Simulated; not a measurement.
## Single-point calculation of HfTaRu$_{2}$

HfTaRu$_{2}$ (interface cell, 12 atoms in the cell), computed with DFT, PBE, plane waves, PAW, no spin polarisation.

The structure derives from an entry of the Crystallography Open Database. Figures and captions count atoms from 1; the log counts them from 0 in places.

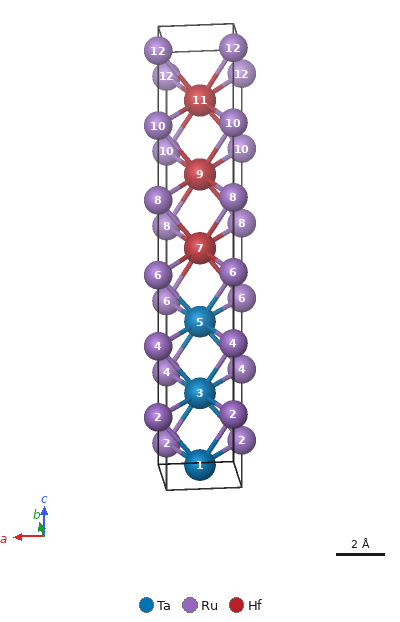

*The input geometry (ball-and-stick view of the cell of the calculation, seen at an oblique angle; atoms are numbered from 1 in the order of the input). An atom can appear more than once, as a periodic image.*

## Input
```yaml
crystal:
  lattice:
    - [3.1736664305, 0.0, 0.0]
    - [0.0, 3.1736664305, 0.0]
    - [0.0, 0.0, 19.5322127616]
  atoms:
    - { symbol: Ta, position: [0.5, 0.5, 0.0248552672] }
    - { symbol: Ru, position: [0.0, 0.0, 0.1074691413] }
    - { symbol: Ta, position: [0.5, 0.5, 0.1886148109] }
    - { symbol: Ru, position: [0.0, 0.0, 0.2697627016] }
    - { symbol: Ta, position: [0.5, 0.5, 0.3523775155] }
    - { symbol: Ru, position: [0.0, 0.0, 0.4322664977] }
    - { symbol: Hf, position: [0.5, 0.5, 0.5198750489] }
    - { symbol: Ru, position: [0.0, 0.0, 0.6033281222] }
    - { symbol: Hf, position: [0.5, 0.5, 0.6885939733] }
    - { symbol: Ru, position: [0.0, 0.0, 0.7738586913] }
    - { symbol: Hf, position: [0.5, 0.5, 0.857365846] }
    - { symbol: Ru, position: [0.0, 0.0, 0.9449782367] }
kpoints:
  mp_grid: { grid: [11, 11, 2] }
hamiltonian:
  xc: pbe
scf:
  occupations: { method: gaussian, width: 0.1 }
output:
  forces: true
  eigenvalues: true
  stress: true
```

Command:
```bash
dft run input.yaml --threads 2 --pin off --max-ram 5120MiB --backend cpu --events-out ev --progress --plain --runs-dir out
```

## Output
```
Engine: dft, aarch64-unknown-linux-gnu
Pseudopotentials: kind: paw
Pseudopotential: Ta, paw, valence charge 13, recommended cutoff 420 eV (normal), Ta.paw
Pseudopotential: Ru, paw, valence charge 16, recommended cutoff 420 eV (normal), Ru.paw
Pseudopotential: Hf, paw, valence charge 26, recommended cutoff 420 eV (normal), Hf.paw
Functional definition: PBE
  parameter kappa = 0.804
  parameter beta = 0.06672455060314922
  exchange = pbe_x(kappa = kappa, mu = beta*pi^2/3)
  correlation = pbe_c(beta = beta)
Crystal: 12 atoms, lattice volume = 196.732 Å³
Basis set: ecut = 420 eV, 3849 PW (Γ), exchange–correlation on 48×48×270 points (8 copies of the dense FFT grid, shifted against one another)
Bands: 128, of which v1, the nominal top of the filled ones, is band 107 counted from 1 (106 counted from 0)
Symmetry: 8 space group operations
Space group: P4mm (ITA 99), of the structure as read, at distance tolerance 5.8e-5 Å
k-points: 42 of 242
Non-local potential: Ta, projectors of the file, l = 0: 3, l = 1: 2, l = 2: 2, l = 3: 1
Non-local potential: Ru, projectors of the file, l = 0: 3, l = 1: 2, l = 2: 2, l = 3: 1
Non-local potential: Hf, projectors of the file, l = 0: 3, l = 1: 2, l = 2: 2, l = 3: 3
PAW form: soft (Blöchl's): semilocal exchange-correlation on the pseudo side does not see the compensation charge
PAW one-centre angular grid: Ta, 590 points (default); XC on 64 Gauss nodes
PAW one-centre angular grid: Ru, 590 points (default); XC on 64 Gauss nodes
PAW one-centre angular grid: Hf, 590 points (default); XC on 64 Gauss nodes
Initial density: superposition of atomic densities (neutral atoms: chi_scale 0, normalization atom), corrected by the library's trained network
Initial wavefunctions: pseudopotential atomic-orbital guess
Functional: x = pbe(κ = 0.804, μ = 0.2195149727645171), c = pbe(β = 0.06672455060314922)
SCF iter   1: F=—  HF=-112239.326503 eV  |F-HF|=—  |Δ(HF+E_count)|=         —  Δρ=1.17e-2  dr2=8.67e0  ethr=1.77e-3  ⟨swp⟩=4.9  Hψ=16273  notcnv=0
preconditioner: auto → Kerker (q_TF=auto, 2.765 Å⁻¹)  [metal: Δε(μ)=0.002 eV  Ē_g=8.114 eV  σ=0.100 eV  W_gap=0.01  n_scr=60 (ndim 8)  ℏωp=28.6 eV  f_vac=0.000  D(μ)=9.64/eV (n_scr^D=98)]
SCF iter   2: F=—  HF=-112239.265886 eV  |F-HF|=—  |Δ(HF+E_count)|=   6.06e-2  Δρ=6.30e-3  dr2=3.89e0  ethr=1.77e-3  ⟨swp⟩=1.0  Hψ=6216  notcnv=0  defer=1
SCF iter   3: F=—  HF=-112239.218227 eV  |F-HF|=—  |Δ(HF+E_count)|=   4.77e-2  Δρ=2.28e-3  dr2=2.03e-1  ethr=1.77e-3  ⟨swp⟩=1.0  Hψ=4918  notcnv=0  defer=1
SCF iter   4: F=—  HF=-112239.211245 eV  |F-HF|=—  |Δ(HF+E_count)|=   6.98e-3  Δρ=1.67e-3  dr2=4.23e-2  ethr=9.53e-5  ⟨swp⟩=2.0  Hψ=5837  notcnv=0  defer=8
SCF iter   5: F=—  HF=-112239.207067 eV  |F-HF|=—  |Δ(HF+E_count)|=   4.18e-3  Δρ=7.01e-4  dr2=4.73e-3  ethr=1.99e-5  ⟨swp⟩=2.0  Hψ=5953  notcnv=0  defer=8
SCF iter   6: F=—  HF=-112239.206706 eV  |F-HF|=—  |Δ(HF+E_count)|=   3.61e-4  Δρ=2.38e-4  dr2=5.69e-4  ethr=2.22e-6  ⟨swp⟩=2.4  Hψ=8115  notcnv=0  defer=9
SCF iter   7: F=—  HF=-112239.206650 eV  |F-HF|=—  |Δ(HF+E_count)|=   5.50e-5  Δρ=8.91e-5  dr2=7.50e-5  ethr=2.67e-7  ⟨swp⟩=2.0  Hψ=6025  notcnv=0  defer=11
SCF iter   8: F=—  HF=-112239.206771 eV  |F-HF|=—  |Δ(HF+E_count)|=   1.20e-4  Δρ=4.68e-5  dr2=1.53e-5  ethr=3.52e-8  ⟨swp⟩=2.0  Hψ=8700  notcnv=0  defer=147
SCF iter   9: F=—  HF=-112239.206763 eV  |F-HF|=—  |Δ(HF+E_count)|=   7.48e-6  Δρ=1.64e-5  dr2=1.95e-6  ethr=7.19e-9  ⟨swp⟩=2.4  Hψ=9180  notcnv=0  defer=147
SCF iter  10: F=—  HF=-112239.206763 eV  |F-HF|=—  |Δ(HF+E_count)|=   4.46e-8  Δρ=5.87e-6  dr2=2.72e-7  ethr=9.14e-10  ⟨swp⟩=2.0  Hψ=8868  notcnv=0  defer=147
SCF iter  11: F=-112239.206763 eV  HF=-112239.206763 eV  |F-HF|=2.63e-8  |Δ(HF+E_count)|=   6.00e-8  Δρ=1.96e-6  dr2=2.90e-8  ethr=4.69e-11  ⟨swp⟩=8.6  Hψ=21921  notcnv=0
SCF 1 converged in 11 iterations: F = -112239.206763 eV  dr2 = 2.90e-8
  greatest PAW one-centre occupation: 0.999 electrons in one spin orbital (limit 2), on the Ta atom at site 2 (counted from 0), in its partial waves of l = 0
```

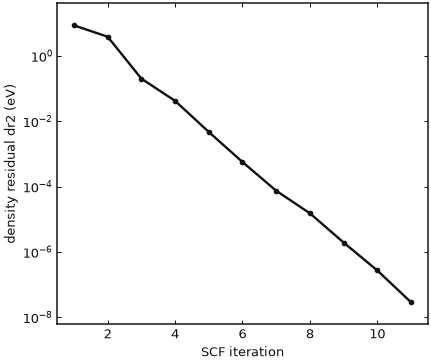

*Convergence of the self-consistent field: density residual dr2 against the SCF iteration.*

The residual falls at every step.

```
SCF converged after 11 iterations
Free energy (F): -112239.206763 eV
Harris-Foulkes:  -112239.206763 eV  (|F-HF|=2.63e-8)
Internal energy: -112239.152071 eV  (E = F + TS)
E sigma→0 (E₀):  -112239.179417 eV
Entropy (-TS):   -0.054692 eV (-4.558 meV/atom)
Fermi energy:    22.267356 eV
--- Per-component energies (eV) ---
  E_band       = -406.624156
  E_kinetic    = 5465.266738
  E_local      = -33862.316216  (includes V_loc(G=0)·N_el)
  E_nonlocal   = -1626.936356
  E_hartree    = 14941.269138
  E_xc         = -2704.026775
  E_vxc        = -2852.432297  (∫ρ·V_xc dr)
  E_paw        = -66742.553953  (= ΣΔE_a)
  E_vpaw       = 2587.246564  (= ΣTr[D̂ρ^β])
  E_aug_tail   = -0.000617  (compensation charges beyond the density's cutoff)
  E_ewald      = -27709.854029
  E_smearing   = -0.054692  (= −TS)
  E_closure    = 0.000000  (closes the sum)
  Σ components = -112239.206763   (vs F -112239.206763, Δ=0.00e0)
--- Forces (eV/Å), atoms counted from 1 ---
  atom   1  Ta    -0.00000000     0.00000000    -0.00480883
  atom   2  Ru    -0.00000000     0.00000000     0.01783699
  atom   3  Ta     0.00000000     0.00000000     0.00035386
  atom   4  Ru     0.00000000     0.00000000    -0.01737850
  atom   5  Ta     0.00000000     0.00000000     0.00600562
  atom   6  Ru    -0.00000000     0.00000000    -0.00149402
  atom   7  Hf     0.00000000     0.00000000    -0.01567605
  atom   8  Ru    -0.00000000     0.00000000     0.01251960
  atom   9  Hf     0.00000000     0.00000000     0.00452871
  atom  10  Ru    -0.00000000     0.00000000    -0.00760536
  atom  11  Hf    -0.00000000     0.00000000     0.00657592
  atom  12  Ru     0.00000000     0.00000000    -0.00085233
  max |Σ_I F_I| component: 5.63e-6 eV/Å
--- Stress (GPa, compression-positive) ---
        2.902006       0.000000      -0.000000
        0.000000       2.902006       0.000000
       -0.000000       0.000000      -0.015440
  P = ⅓ Tr σ = 1.9295 GPa (19.295 kbar)
--- Band table (eV; the first three rows and the last of 42) ---
  k-point 0: bands = ["-50.9349", "-50.9302", "-50.7495", "-50.7494", "-50.4193", "-50.4171", "-46.4239", "-46.4149", "-46.4141", "-39.8268", "-39.8260", "-39.7354", "-20.9827", "-20.9359", "-20.9163", "-20.9163", "-20.9070", "-20.9070", "-20.7736", "-20.7728", "-20.7280", "-20.7280", "-20.7277", "-20.7277", "-20.4857", "-20.4595", "-20.3964", "-20.3964", "-20.3915", "-20.3915", "-13.0395", "-12.9251", "-12.8200", "-12.7796", "-12.7796", "-12.7656", "-12.7656", "-12.7656", "-12.7656", "-8.6375", "-8.5561", "-8.3790", "-8.3431", "-8.3431", "-8.3426", "-8.3426", "-8.2539", "-8.2539", "10.2299", "10.2309", "10.2399", "10.2413", "10.2440", "10.2440", "10.2448", "10.2448", "10.2612", "10.2620", "10.2700", "10.2700", "10.2709", "10.2709", "10.3236", "10.3341", "10.3345", "10.3345", "10.3548", "10.3626", "10.3626", "13.6380", "14.3288", "14.5673", "15.8670", "15.9505", "16.5060", "16.5434", "16.9401", "17.0581", "17.2592", "17.2874", "17.3675", "17.6750", "17.8500", "17.9478", "17.9515", "18.0909", "18.6074", "19.8274", "19.8274", "19.8322", "19.8322", "20.0025", "20.0749", "20.0749", "20.0839", "20.0839", "20.3214", "20.3601", "20.4167", "20.4167", "20.4712", "20.4712", "20.6450", "20.8567", "20.9633", "21.2453", "21.4212", "21.5857", "22.5947", "22.5947", "22.8012", "22.9211", "22.9672", "23.3602", "23.4605", "23.5295", "23.5295", "23.6105", "23.7219", "24.1820", "24.1820", "24.1833", "24.5454", "24.8246", "25.3525", "25.3525", "25.4127", "25.7781"]
  k-point 1: bands = ["-50.9349", "-50.9302", "-50.7495", "-50.7494", "-50.4193", "-50.4171", "-46.4239", "-46.4150", "-46.4141", "-39.8268", "-39.8260", "-39.7354", "-20.9827", "-20.9359", "-20.9163", "-20.9163", "-20.9070", "-20.9070", "-20.7736", "-20.7728", "-20.7280", "-20.7280", "-20.7277", "-20.7277", "-20.4857", "-20.4595", "-20.3964", "-20.3964", "-20.3915", "-20.3915", "-13.0395", "-12.9251", "-12.8200", "-12.7797", "-12.7797", "-12.7656", "-12.7656", "-12.7656", "-12.7656", "-8.6375", "-8.5561", "-8.3790", "-8.3431", "-8.3431", "-8.3426", "-8.3426", "-8.2539", "-8.2539", "10.2299", "10.2309", "10.2399", "10.2413", "10.2440", "10.2440", "10.2448", "10.2448", "10.2612", "10.2620", "10.2700", "10.2700", "10.2709", "10.2709", "10.3236", "10.3341", "10.3345", "10.3345", "10.3548", "10.3626", "10.3626", "13.6618", "14.1471", "15.0574", "15.1408", "16.5082", "16.5521", "16.6512", "16.8920", "16.9143", "16.9737", "17.4743", "17.4981", "17.5396", "17.5527", "17.9971", "18.1328", "18.3286", "18.3925", "19.8274", "19.8274", "19.8322", "19.8322", "20.0028", "20.0744", "20.0744", "20.0846", "20.0846", "20.3180", "20.4171", "20.4171", "20.4704", "20.4704", "20.5070", "20.6739", "20.7968", "21.0055", "21.0120", "21.2371", "22.1681", "22.2991", "22.6084", "22.6084", "23.0681", "23.2105", "23.2120", "23.3606", "23.4320", "23.4320", "23.6447", "23.6831", "24.2497", "24.5447", "24.6337", "24.6337", "24.6852", "24.6852", "24.8270", "25.4045", "25.9831"]
  k-point 2: bands = ["-50.9342", "-50.9296", "-50.7489", "-50.7487", "-50.4187", "-50.4165", "-46.4230", "-46.4141", "-46.4131", "-39.8252", "-39.8245", "-39.7338", "-20.9833", "-20.9355", "-20.9244", "-20.9162", "-20.9150", "-20.9060", "-20.7732", "-20.7723", "-20.7367", "-20.7364", "-20.7269", "-20.7267", "-20.4857", "-20.4587", "-20.4046", "-20.4005", "-20.3953", "-20.3906", "-13.0339", "-12.9222", "-12.8198", "-12.8031", "-12.7890", "-12.7882", "-12.7784", "-12.7644", "-12.7644", "-8.6308", "-8.5519", "-8.3841", "-8.3782", "-8.3707", "-8.3406", "-8.3400", "-8.2888", "-8.2513", "10.2318", "10.2327", "10.2409", "10.2417", "10.2422", "10.2426", "10.2464", "10.2473", "10.2606", "10.2614", "10.2667", "10.2677", "10.2698", "10.2707", "10.3253", "10.3322", "10.3350", "10.3370", "10.3542", "10.3595", "10.3624", "13.8185", "14.4923", "14.7384", "15.9622", "16.0503", "16.6106", "16.6652", "17.0316", "17.1762", "17.2922", "17.3948", "17.4438", "17.6848", "17.8782", "18.0034", "18.0786", "18.1726", "18.6534", "19.6060", "19.6344", "19.6605", "19.7696", "19.8412", "19.9581", "19.9841", "19.9947", "20.1701", "20.2806", "20.3081", "20.3286", "20.3526", "20.4663", "20.5996", "20.6448", "20.9164", "20.9723", "21.0359", "21.7112", "21.9300", "22.3871", "22.8591", "22.9374", "23.0588", "23.0599", "23.0786", "23.2667", "23.4699", "23.5582", "23.7423", "23.8174", "23.9573", "24.2189", "24.3222", "24.4486", "24.8812", "25.0176", "25.0760", "25.2012", "25.2653"]
  k-point 41: bands = ["-50.9197", "-50.9161", "-50.7352", "-50.7351", "-50.4053", "-50.4034", "-46.4009", "-46.3912", "-46.3894", "-39.7871", "-39.7864", "-39.6956", "-21.0187", "-21.0180", "-21.0039", "-21.0036", "-20.9649", "-20.9111", "-20.8259", "-20.8258", "-20.8257", "-20.8255", "-20.7518", "-20.7506", "-20.4950", "-20.4946", "-20.4876", "-20.4874", "-20.4683", "-20.4366", "-13.0386", "-13.0380", "-13.0211", "-13.0205", "-13.0189", "-13.0171", "-12.9825", "-12.8791", "-12.7851", "-8.7164", "-8.7159", "-8.7159", "-8.7153", "-8.6270", "-8.6261", "-8.5466", "-8.4770", "-8.3121", "10.2332", "10.2335", "10.2341", "10.2344", "10.2480", "10.2488", "10.2627", "10.2631", "10.2636", "10.2641", "10.2649", "10.2660", "10.2779", "10.2787", "10.3245", "10.3247", "10.3417", "10.3549", "10.3554", "10.3586", "10.3703", "16.3197", "16.5802", "16.8151", "17.0208", "17.5842", "17.5858", "17.8071", "17.9014", "18.1775", "18.2344", "18.2401", "18.2787", "18.3604", "18.4599", "18.4719", "18.5483", "18.5525", "18.7685", "18.8100", "18.8469", "18.9701", "19.0020", "19.2566", "19.6133", "19.6853", "19.7455", "20.1747", "20.1794", "21.0718", "21.0739", "21.1388", "21.1458", "21.5935", "21.9084", "22.0594", "22.1145", "22.1995", "22.2036", "22.2069", "22.4404", "22.5067", "22.5648", "22.6237", "22.7146", "23.0365", "23.0674", "23.4288", "23.4386", "23.9979", "24.5835", "25.4483", "25.6979", "26.2336", "26.2579", "26.3500", "26.6757", "26.9252", "27.1310", "27.5028"]
```

## Summary

| quantity | value |
| --- | --- |
| outcome | converged |
| electrons treated | 213 |
| free energy | −112239.2068 eV |
| Fermi energy | 22.267 eV |
| gap on the k-point mesh | none (metallic) |
| largest force (length of the vector) | 0.018 eV/Å |
| hardware | 2 threads of Arm Neoverse V2, 24 GiB of memory available, shared host |
| wall time | 56 s (CPU time 1.9 min) |
| peak memory | 1.1 GiB |

## Remarks

Settings chosen away from the usual ones: basis.ecutwfc removed. Spin–orbit coupling is left out, which matters for Hf and Ta.
